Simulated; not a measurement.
# SiC (P6_3mc): Cl_C, q = −1

One charge state (−1) of a substitutional impurity in SiC (P6_3mc), run in a cell of 108 host atoms with 1 C taken out and 1 Cl put in.

Method: plane-wave PAW DFT, r2SCAN; relaxation and single points of a defect supercell at fixed charge in a uniform background.

## (1) The starting structure

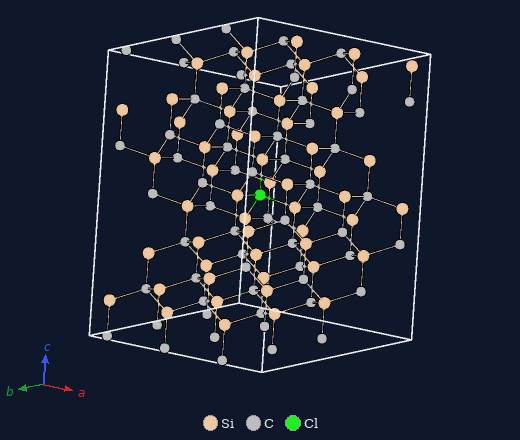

The starting structure, seen from a free direction (silicon light orange, carbon light grey, chlorine green). Bonds to atoms that aren't drawn are left out. Some periodic images of atoms are drawn too.

The cell holds 108 atoms: 54 Si, 53 C and 1 Cl. Cell: a = 9.236 Å, b = 9.236 Å, c = 15.108 Å, α = 90.0°, β = 90.0°, γ = 120.0°. It derives from SiC (space group P6_3mc). Nearest the centre at fractional (0.556, 0.444, 0.542): Cl59 at 0.00 Å, Si89 at 1.89 Å, Si53 at 1.89 Å, Si101 at 1.89 Å, Si51 at 1.89 Å, C23 at 3.08 Å, C47 at 3.08 Å, C11 at 3.08 Å. The cell carries charge −1.

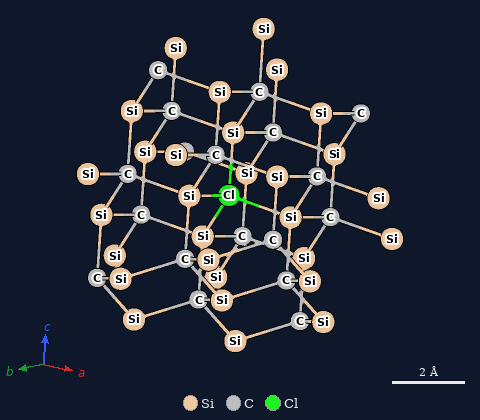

The atoms within 5 Å of the centre.

Screening for the image-charge correction: ε∞ = (7.09, 7.09, 7.35), ε0 = (10.43, 10.43, 10.95), computed on the host (DFPT, PBEsol, on the r2SCAN cell), and a cell off the functional's own equilibrium shifts the ionic part.

The cell's shortest repeat is 9.2 Å.

## (2) Relaxing the atoms, r2SCAN

Each atom starts 0.05 Å or so off its site in a random direction: a symmetric start keeps its symmetry, and would miss off-centre moves and Jahn–Teller distortions. Forces are taken at one point at (¼, ¼, ¼). The cell holds 1 electron more than the neutral one, with a uniform background that keeps it neutral on the whole.

The input, qm1.relax/input.yaml:

```yaml
crystal:
  lattice:
    - [3.07866498, 0.0, 0.0]
    - [-1.53933249, 2.66620208, 0.0]
    - [0.0, 0.0, 15.1078644]
  atoms:
    - { symbol: Si, position: [0.33333333, 0.66666667, 0.8329854] }
    - { symbol: Si, position: [0.66666667, 0.33333333, 0.3329854] }
    - { symbol: Si, position: [0.66666667, 0.33333333, 0.66650102] }
    - { symbol: Si, position: [0.33333333, 0.66666667, 0.16650102] }
    - { symbol: Si, position: [0.0, 0.0, 0.49972248] }
    - { symbol: Si, position: [0.0, 0.0, 0.99972248] }
    - { symbol: C, position: [0.0, 0.0, 0.87436694] }
    - { symbol: C, position: [0.0, 0.0, 0.37436694] }
    - { symbol: C, position: [0.33333333, 0.66666667, 0.70799668] }
    - { symbol: C, position: [0.66666667, 0.33333333, 0.20799668] }
    - { symbol: C, position: [0.66666667, 0.33333333, 0.54152848] }
    - { symbol: C, position: [0.33333333, 0.66666667, 0.04152848] }
  supercell: [3, 3, 1]
  defects: [{ substitution: { at: 58, symbol: Cl } }]
total_charge: -1
basis:
  ecutwfc: 500
  xc_grid: 2
hamiltonian:
  xc: r2scan
  pseudopotentials: { kind: paw, paw: { folder: soft_1 } }
kpoints:
  mp_grid: { grid: [1, 1, 1], shift: [0.25, 0.25, 0.25] }
scf:
  occupations: { method: fixed }
  max_iter: 60
output:
  forces: true
  charged_corrections:
    epsilon: [7.09, 7.09, 7.35]
    static_epsilon: [10.43, 10.43, 10.95]
relax:
  f_tol: 0.02
  max_steps: 80
  random_displacement: { amplitude: 0.05, seed: 1512 }
checkpoint:
  write: "../qm1.relax.run"
  compress: false
  write_wavefunctions: true
  write_every: 100000
```

Launch:

```
$ dft run input.yaml --threads 4 --pin off --max-ram 15073MiB --backend cpu --events-out ev --progress --plain --runs-dir out
```

Numbers of over 12 decimals in the logs are rounded to 6 here.

The program printed:

```text
[... repeated set-up lines and file paths are left out, and long positions are rounded to six places ...]
Engine: dft, x86_64-unknown-linux-gnu
Pseudopotentials: kind: paw
Pseudopotential: Si, paw, valence charge 4, recommended cutoff 500 eV (meta_gga), soft_1/Si.paw
Pseudopotential: C, paw, valence charge 4, recommended cutoff 500 eV (meta_gga), soft_1/C.paw
Pseudopotential: Cl, paw, valence charge 7, recommended cutoff 500 eV (meta_gga), soft_1/Cl.paw
Functional definition: r2SCAN
  parameter k0 = 0.174
  parameter k1 = 0.065
  parameter a1 = 4.9479
  exchange = r2scan_x(k0 = k0, k1 = k1, a1 = a1)
  correlation = r2scan_c
Crystal: 108 atoms, lattice volume = 1116.095 Å³
Basis set: ecut = 500 eV, 28399 PW (Γ), exchange–correlation on 144×144×240 points (8 copies of the dense FFT grid, shifted against one another)
Bands: 326, of which v1, the nominal top of the filled ones, is band 218 counted from 1 (217 counted from 0)
Symmetry: 1 space group operations
k-points: 1
Non-local potential: Si, projectors of the file, l = 0: 2, l = 1: 2, l = 2: 1
Non-local potential: C, projectors of the file, l = 0: 2, l = 1: 2, l = 2: 1
Non-local potential: Cl, projectors of the file, l = 0: 2, l = 1: 2, l = 2: 1
PAW form: soft (Blöchl's): semilocal exchange-correlation on the pseudo side does not see the compensation charge
PAW frozen core: Si, regenerated for the run's functional (the file was generated under x = pbe(κ = 0.804, μ = 0.219515), c = pbe(β = 0.066725))
PAW frozen core: C, regenerated for the run's functional (the file was generated under x = pbe(κ = 0.804, μ = 0.219515), c = pbe(β = 0.066725))
PAW frozen core: Cl, regenerated for the run's functional (the file was generated under x = pbe(κ = 0.804, μ = 0.219515), c = pbe(β = 0.066725))
PAW one-centre angular grid: Si, 302 points (default); XC on 160 Gauss nodes
PAW one-centre angular grid: C, 302 points (default); XC on 219 of its mesh's 2255 points in the sphere
PAW one-centre angular grid: Cl, 302 points (default); XC on 160 Gauss nodes
Initial density: superposition of atomic densities (chi_scale 0.1, normalization cell, long waves kept (reshape's long-wave potential 0.46 eV rms))
Initial wavefunctions: pseudopotential atomic-orbital guess
Functional: x = r2scan, c = r2scan; τ floored in thin density (d = 2e-4 eV/Å³)
SCF iter   1: F=—  HF=-49007.613709 eV  |F-HF|=—  |Δ(HF+E_count)|=         —  Δρ=1.33e-1  dr2=3.11e2  dr2_τ=2.75e1  ethr=3.10e-3  ⟨swp⟩=5.0  Hψ=1113  notcnv=0  defer=105
preconditioner: auto → Resta (q_TF=auto, 2.333 Å⁻¹)  ε∞=3.9  [insulator: Δε(μ)=0.546 eV  Ē_g=13.693 eV  n_scr=244 (ndim 8)  ℏωp=23.2 eV  f_vac=0.000  ε∞_Penn≈3.9]
SCF iter   2: F=—  HF=-48939.298060 eV  |F-HF|=—  |Δ(HF+E_count)|=    6.83e1  Δρ=4.91e-2  dr2=3.64e1  dr2_τ=3.26e0  ethr=3.10e-3  ⟨swp⟩=8.0  Hψ=1099  notcnv=0  defer=106
SCF iter   3: F=—  HF=-48938.076341 eV  |F-HF|=—  |Δ(HF+E_count)|=    1.22e0  Δρ=2.46e-2  dr2=5.29e0  dr2_τ=1.72e-1  ethr=3.10e-3  ⟨swp⟩=7.0  Hψ=1038  notcnv=0  defer=105
SCF iter   4: F=—  HF=-48939.091675 eV  |F-HF|=—  |Δ(HF+E_count)|=    1.02e0  Δρ=8.81e-3  dr2=1.49e0  dr2_τ=4.38e-2  ethr=1.21e-3  ⟨swp⟩=4.0  Hψ=347  notcnv=0  defer=106
SCF iter   5: F=—  HF=-48939.164516 eV  |F-HF|=—  |Δ(HF+E_count)|=   7.28e-2  Δρ=3.35e-3  dr2=8.40e-1  dr2_τ=1.91e-2  ethr=3.41e-4  ⟨swp⟩=5.0  Hψ=452  notcnv=0  defer=106
SCF iter   6: F=—  HF=-48939.098996 eV  |F-HF|=—  |Δ(HF+E_count)|=   6.55e-2  Δρ=8.52e-4  dr2=1.11e-2  dr2_τ=3.43e-4  ethr=1.93e-4  ⟨swp⟩=4.0  Hψ=343  notcnv=0  defer=106
SCF iter   7: F=—  HF=-48939.101184 eV  |F-HF|=—  |Δ(HF+E_count)|=   2.19e-3  Δρ=3.06e-4  dr2=2.19e-3  dr2_τ=1.12e-4  ethr=2.54e-6  ⟨swp⟩=4.0  Hψ=450  notcnv=0  defer=106
SCF iter   8: F=—  HF=-48939.100811 eV  |F-HF|=—  |Δ(HF+E_count)|=   3.73e-4  Δρ=7.52e-5  dr2=1.36e-4  dr2_τ=4.21e-6  ethr=5.02e-7  ⟨swp⟩=3.0  Hψ=499  notcnv=0  defer=106
SCF iter   9: F=—  HF=-48939.100824 eV  |F-HF|=—  |Δ(HF+E_count)|=   1.34e-5  Δρ=3.03e-5  dr2=4.60e-5  dr2_τ=6.42e-7  ethr=3.12e-8  ⟨swp⟩=3.0  Hψ=445  notcnv=0  defer=106
SCF iter  10: F=-48939.100822 eV  HF=-48939.100823 eV  |F-HF|=8.12e-7  |Δ(HF+E_count)|=   1.84e-6  Δρ=8.37e-6  dr2=1.53e-6  dr2_τ=7.37e-8  ethr=2.29e-9  ⟨swp⟩=4.0  Hψ=1114  notcnv=0
SCF 1 converged in 10 iterations: F = -48939.100822 eV  dr2 = 1.53e-6
  greatest PAW one-centre occupation: 0.923 electrons in one spin orbital (limit 2), on the Cl atom at site 58 (counted from 0), in its partial waves of l = 0
relax step   1: F+E_penalty+E_count = -48939.10082174 eV  Δ(F+E_penalty+E_count) = +0.000e0 eV  max|allowed force component| = 8.234e0 eV/Å  Δτ_max = 0.0000 Å  (10 SCF iters, dr2 threshold 1.00e-5 eV, accepted)
[... the SCF cycles and remarks between the steps are left out from here to the last step ...]
relax step   2: F+E_penalty+E_count = -48945.36025742 eV  Δ(F+E_penalty+E_count) = -6.259e0 eV  max|allowed force component| = 4.959e0 eV/Å  Δτ_max = 0.1907 Å  (8 SCF iters, dr2 threshold 1.00e-4 eV, accepted)
relax step   3: F+E_penalty+E_count = -48948.33812473 eV  Δ(F+E_penalty+E_count) = -2.978e0 eV  max|allowed force component| = 1.801e0 eV/Å  Δτ_max = 0.1990 Å  (7 SCF iters, dr2 threshold 1.00e-4 eV, accepted)
relax step   4: F+E_penalty+E_count = -48948.79249684 eV  Δ(F+E_penalty+E_count) = -4.544e-1 eV  max|allowed force component| = 7.068e-1 eV/Å  Δτ_max = 0.1220 Å  (6 SCF iters, dr2 threshold 1.00e-4 eV, accepted)
relax step   5: F+E_penalty+E_count = -48948.97029502 eV  Δ(F+E_penalty+E_count) = -1.778e-1 eV  max|allowed force component| = 4.988e-1 eV/Å  Δτ_max = 0.1038 Å  (6 SCF iters, dr2 threshold 6.58e-5 eV, accepted)
relax step   6: F+E_penalty+E_count = -48949.06359379 eV  Δ(F+E_penalty+E_count) = -9.330e-2 eV  max|allowed force component| = 4.390e-1 eV/Å  Δτ_max = 0.1029 Å  (6 SCF iters, dr2 threshold 3.83e-5 eV, accepted)
relax step   7: F+E_penalty+E_count = -48949.05570035 eV  Δ(F+E_penalty+E_count) = +7.893e-3 eV  max|allowed force component| = 1.494e0 eV/Å  Δτ_max = 0.1945 Å  (6 SCF iters, dr2 threshold 9.60e-5 eV, rejected (line search))
relax step   8: F+E_penalty+E_count = -48949.19243785 eV  Δ(F+E_penalty+E_count) = -1.288e-1 eV  max|allowed force component| = 2.894e-1 eV/Å  Δτ_max = 0.0972 Å  (8 SCF iters, accepted)
relax step   9: F+E_penalty+E_count = -48949.22013409 eV  Δ(F+E_penalty+E_count) = -2.770e-2 eV  max|allowed force component| = 4.222e-1 eV/Å  Δτ_max = 0.0437 Å  (5 SCF iters, dr2 threshold 3.64e-5 eV, accepted)
relax step  10: F+E_penalty+E_count = -48949.07153764 eV  Δ(F+E_penalty+E_count) = +1.486e-1 eV  max|allowed force component| = 9.753e-1 eV/Å  Δτ_max = 0.1315 Å  (6 SCF iters, dr2 threshold 7.75e-5 eV, rejected (line search))
relax step  11: F+E_penalty+E_count = -48949.24051775 eV  Δ(F+E_penalty+E_count) = -2.038e-2 eV  max|allowed force component| = 2.014e-1 eV/Å  Δτ_max = 0.0392 Å  (8 SCF iters, accepted)
relax step  12: F+E_penalty+E_count = -48949.23711577 eV  Δ(F+E_penalty+E_count) = +3.402e-3 eV  max|allowed force component| = 1.735e-1 eV/Å  Δτ_max = 0.0519 Å  (5 SCF iters, dr2 threshold 9.23e-6 eV, rejected (line search))
relax step  13: F+E_penalty+E_count = -48949.24899288 eV  Δ(F+E_penalty+E_count) = -8.475e-3 eV  max|allowed force component| = 7.250e-2 eV/Å  Δτ_max = 0.0256 Å  (7 SCF iters, accepted)
relax step  14: F+E_penalty+E_count = -48949.24976633 eV  Δ(F+E_penalty+E_count) = -7.735e-4 eV  max|allowed force component| = 2.624e-2 eV/Å  Δτ_max = 0.0172 Å  (5 SCF iters, dr2 threshold 6.81e-7 eV, accepted)
SCF iter   1: F=—  HF=-48949.250394 eV  |F-HF|=—  |Δ(HF+E_count)|=         —  Δρ=1.31e-4  dr2=4.95e-4  dr2_τ=8.21e-5  ethr=1.27e-6  ⟨swp⟩=5.0  Hψ=622  notcnv=0  defer=106
SCF iter   2: F=—  HF=-48949.250346 eV  |F-HF|=—  |Δ(HF+E_count)|=   4.76e-5  Δρ=5.82e-5  dr2=4.75e-5  dr2_τ=1.53e-6  ethr=1.14e-7  ⟨swp⟩=2.0  Hψ=336  notcnv=0  defer=104
SCF iter   3: F=—  HF=-48949.249880 eV  |F-HF|=—  |Δ(HF+E_count)|=   4.66e-4  Δρ=3.05e-5  dr2=1.02e-5  dr2_τ=1.39e-7  ethr=1.09e-8  ⟨swp⟩=2.0  Hψ=348  notcnv=0  defer=104
SCF iter   4: F=—  HF=-48949.249880 eV  |F-HF|=—  |Δ(HF+E_count)|=   6.93e-7  Δρ=5.54e-6  dr2=2.66e-7  dr2_τ=1.93e-8  ethr=2.34e-9  ⟨swp⟩=2.0  Hψ=435  notcnv=0  defer=104
SCF iter   5: F=-48949.249880 eV  HF=-48949.249880 eV  |F-HF|=6.21e-9  |Δ(HF+E_count)|=   7.79e-8  Δρ=1.58e-6  dr2=2.21e-8  dr2_τ=1.14e-9  ethr=2.29e-11  ⟨swp⟩=5.0  Hψ=1107  notcnv=0
SCF 15 converged in 5 iterations: F = -48949.249880 eV  dr2 = 2.21e-8
relax step  15: F+E_penalty+E_count = -48949.24987968 eV  Δ(F+E_penalty+E_count) = -1.133e-4 eV  max|allowed force component| = 4.681e-3 eV/Å  Δτ_max = 0.0045 Å  (5 SCF iters, accepted)
NSCF: frozen V_eff on 1 k-points
the band table was solved once a step of the walk had ended and its energy, with any forces and stress, was formed, with the checks that follow a solve (1749 applications of the Hamiltonian). They found nothing against the state; [...]
iter 1 solved again at ethr=5.05e-12 eV; its pass at ethr=3.10e-3 eV (dr2=2.20e-8 eV) is discarded
SCF iter   1: F=—  HF=-48949.249880 eV  |F-HF|=—  |Δ(HF+E_count)|=         —  Δρ=1.58e-6  dr2=2.21e-8  dr2_τ=1.14e-9  ethr=5.05e-12  ⟨swp⟩=1.0  Hψ=905  notcnv=0
SCF iter   2: F=-48949.249880 eV  HF=-48949.249880 eV  |F-HF|=4.03e-9  |Δ(HF+E_count)|=   6.41e-9  Δρ=9.70e-7  dr2=7.53e-9  dr2_τ=1.28e-10  ethr=5.05e-12  ⟨swp⟩=3.0  Hψ=674  notcnv=0
SCF 16 converged in 2 iterations: F = -48949.249880 eV  dr2 = 7.53e-9
NSCF: frozen V_eff on 1 k-points
the band table was solved once a step of the walk had ended and its energy, with any forces and stress, was formed, with the checks that follow a solve (1063 applications of the Hamiltonian). They found nothing against the state; [...]
SCF converged after 2 iterations
Free energy (F): -48949.249880 eV
Harris-Foulkes:  -48949.249880 eV  (|F-HF|=4.03e-9)
Internal energy: -48949.249880 eV  (E = F + TS)
E sigma→0 (E₀):  -48949.249880 eV
Fermi energy:    11.799547 eV
--- Per-component energies (eV) ---
  E_band       = 1400.928114
  E_kinetic    = 7321.080247
  E_local      = -5185.011864  (includes V_loc(G=0)·N_el)
  E_nonlocal   = 2395.626387
  E_hartree    = 1762.338798
  E_xc         = -5554.699072
  E_vxc        = -6454.881380  (∫ρ·V_xc dr)
  E_paw        = -34042.267381  (= ΣΔE_a)
  E_vpaw       = -501.605403  (= ΣTr[D̂ρ^β])
  E_aug_tail   = 0.000814  (compensation charges beyond the density's cutoff)
  E_vtau       = 301.041485  (kinetic-family band-sum trace: ∫τ·v_τ [+ j·A + Jᵃ·Aᵃ] dr)
  E_ewald      = -15640.740998
  E_core_change = -5.576810  (= ΣΔE_core)
  E_smearing   = -0.000000  (= −TS)
  E_closure    = 0.000000  (closes the sum)
  E_deformation_potential = -18.168546  (in the stress; not in F)
  Σ components = -48949.249880   (vs F -48949.249880, Δ=0.00e0)
--- Forces (eV/Å), atoms counted from 1 ---
  atom   1  Si    -0.00050096    -0.00080952     0.00007324
  atom   2  Si     0.00052510    -0.00032934    -0.00083222
  [... 8 atoms left out ...]
  atom  11  C     -0.00135589     0.00060854    -0.00006626
  [... 11 atoms left out ...]
  atom  23  C      0.00034694    -0.00186836    -0.00106382
  [... 23 atoms left out ...]
  atom  47  C     -0.00176898    -0.00064737    -0.00012648
  [... 3 atoms left out ...]
  atom  51  Si    -0.00205332     0.00061104     0.00166894
  [... 1 atom left out ...]
  atom  53  Si    -0.00109032     0.00069106     0.00056999
  [... 5 atoms left out ...]
  atom  59  Cl    -0.00190463     0.00050847    -0.00006244
  [... 11 atoms left out ...]
  atom  71  C      0.00154966     0.00025584    -0.00142658
  [... 17 atoms left out ...]
  atom  89  Si    -0.00256862     0.00068362    -0.00252252
  [... 11 atoms left out ...]
  atom 101  Si    -0.00265071    -0.00032983     0.00025576
  [... 5 atoms left out ...]
  atom 107  C     -0.00073131     0.00123202     0.00026573
  [... 1 atom left out ...]
  max |Σ_I F_I| component: 3.78e-2 eV/Å
--- Charged-cell corrections in eV (Makov–Payne, q = -1.000 e, ε = [10.430, 10.430, 10.950]) ---
  F (periodic)     = -48949.249880  (uncorrected; the corrections below are reported, never added to it)
  E_corr1          = +0.166523  (monopole, q²α_M/2ε̄L, of the cell on which ε is isotropic)
  F Makov-Payne    = -48949.083357  (F + E_corr1; no measured alignment; for a localised charge, not one spread in a band: unchecked)
  no potential alignment in this run, which stands beside a crystal: run the host's input off dft write-host-input, and read the two finished runs by dft place-levels (neither reads a slab, a wire or a sheet, whose cell leaves a vacuum)
--- Band table (eV) ---
  k-point 0: bands = ["-9.2167", "-6.4114", "-6.1251", "-5.9401", [... 318 left out ...] "18.1657", "18.1941", "18.2397", "18.2702"]
--- Relaxed structure (15 steps of the walk, 12 accepted, 0 SCFs on fresh bases) ---
  F+E_penalty+E_count = -48949.24987968 eV   max|allowed force component| = 4.681e-3 eV/Å
  atoms:
    - { symbol: Si, position: [0.112460, 0.222290, 0.833779] }
    - { symbol: Si, position: [0.220400, 0.109814, 0.331520] }
    [... 8 atoms left out ...]
    - { symbol: C, position: [0.221240, 0.109707, 0.541914] }
    [... 11 atoms left out ...]
    - { symbol: C, position: [0.215933, 0.443301, 0.540831] }
    [... 23 atoms left out ...]
    - { symbol: C, position: [0.547256, 0.105674, 0.544803] }
    [... 3 atoms left out ...]
    - { symbol: Si, position: [0.555053, 0.445205, 0.711432] }
    [... 1 atom left out ...]
    - { symbol: Si, position: [0.294997, 0.316705, 0.493326] }
    [... 5 atoms left out ...]
    - { symbol: Cl, position: [0.553737, 0.446142, 0.542107] }
    [... 11 atoms left out ...]
    - { symbol: C, position: [0.556742, 0.783751, 0.540905] }
    [... 17 atoms left out ...]
    - { symbol: Si, position: [0.709469, 0.291564, 0.485247] }
    [... 11 atoms left out ...]
    - { symbol: Si, position: [0.683468, 0.704757, 0.493453] }
    [... 5 atoms left out ...]
    - { symbol: C, position: [0.890637, 0.779037, 0.542017] }
    [... 1 atom left out ...]
```

Elapsed: 2.9 min, on 4 threads of Intel Xeon 6975P-C (Granite Rapids), shared host; peak memory 3.1 GiB.

Step by step:

```
step  energy less that of the first step (eV)  largest force component (eV/Å)
   1                                   0.0000                          8.2338
   2                                  -6.2594                          4.9594
   3                                  -9.2373                          1.8006
   4                                  -9.6917                          0.7068
   5                                  -9.8695                          0.4988
   6                                  -9.9628                          0.4390
   7                                  -9.9549                          1.4944
   8                                 -10.0916                          0.2894
   9                                 -10.1193                          0.4222
  10                                  -9.9707                          0.9753
  11                                 -10.1397                          0.2014
  12                                 -10.1363                          0.1735
  13                                 -10.1482                          0.0725
  14                                 -10.1489                          0.0262
  15                                 -10.1491                          0.0047
```

Relaxation steps 7, 10, 12 were tried and not accepted.

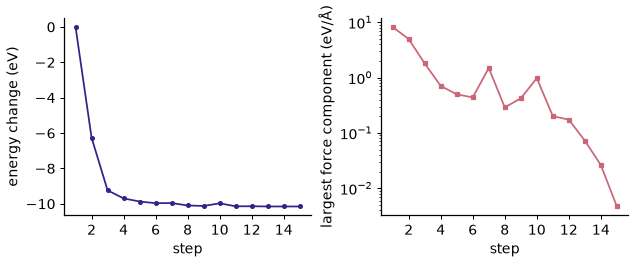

Energy and largest force along the relaxation.

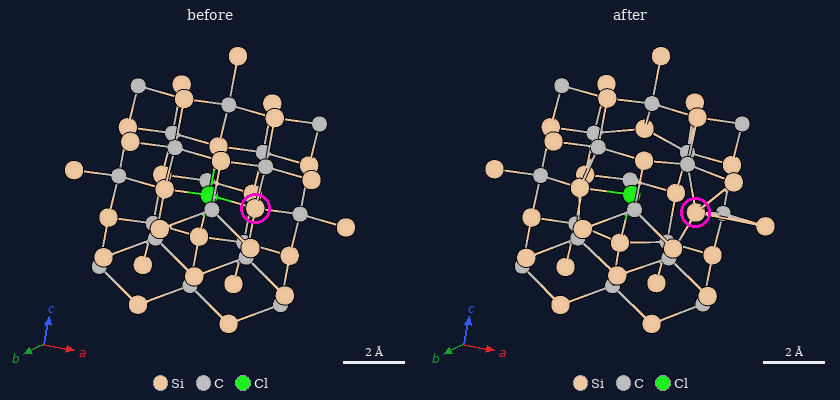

Before and after: the atoms that start within 5 Å of the centre. Si89, which moves most, is ringed if it is among them.

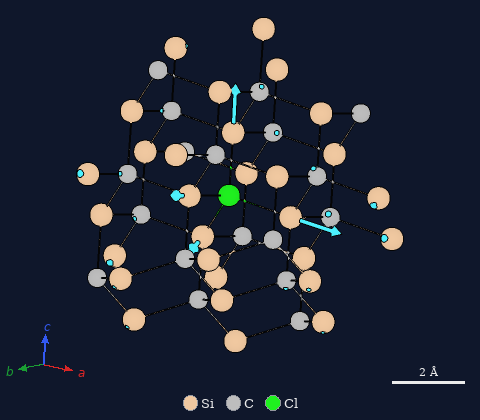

Displacements in the relaxation from the typed sites near the centre, exaggerated, the mean shift taken out; the longest in the cell stands for 0.71 Å.

The atoms that moved most (Å, from the sites as typed, ahead of the random displacement, the mean shift of all atoms taken out):

```
 atom      dx      dy      dz  length
 Si89   0.587  -0.336  -0.223   0.712
 Si51  -0.010   0.005   0.675   0.675
 Si53  -0.279  -0.135  -0.100   0.325
Si101  -0.022   0.303  -0.099   0.320
 Si17  -0.111  -0.065  -0.039   0.135
 Si77   0.001   0.119  -0.038   0.125
  C95   0.008   0.071   0.053   0.089
  C47  -0.053  -0.045   0.046   0.083
```

The largest force component ends at 0.0047 eV/Å, within the tolerance of 0.02 eV/Å. The energy fell by 10.15 eV, counted from the randomly displaced start.

Neighbours of Cl59 at the end:

```
 atom  distance (Å)
Si101         2.195
 Si53         2.197
 Si51         2.558
 Si89         2.627
  C11         3.089
 C107         3.093
  C57         3.099
  C71         3.104
  C23         3.107
  C95         3.114
  C47         3.115
 C104         3.122
  C56         3.122
  C45         3.129
  C93         3.135
 Si50         3.148
```

Among the bonds that opened: Si51–Cl59 1.89 to 2.56 Å; Si89–Cl59 1.89 to 2.63 Å.

Among the atoms that came to bonding distance: Si51–Si37 2.56 Å (from 3.08); Si51–Si49 2.52 Å (from 3.08); Si51–Si85 2.57 Å (from 3.08).

(Part 1 of 2 ends here.)

[Logs are printed without paths, hosts, clocks, repeated set-up lines and the standing remarks that a program may print on its own settings, such as how far it seeks lower states.]

[Hosts, paths, dates, database ids (printed as entryN), source tags and the programs' standing remarks are cut or masked in the printed files.]

[A defect's name tells the site on which it was built; relaxed atoms can leave that site.]

[For some hosts the program warned that the k-mesh of the response run may be too coarse for force constants and the static dielectric constant; such warnings are not shown here.]
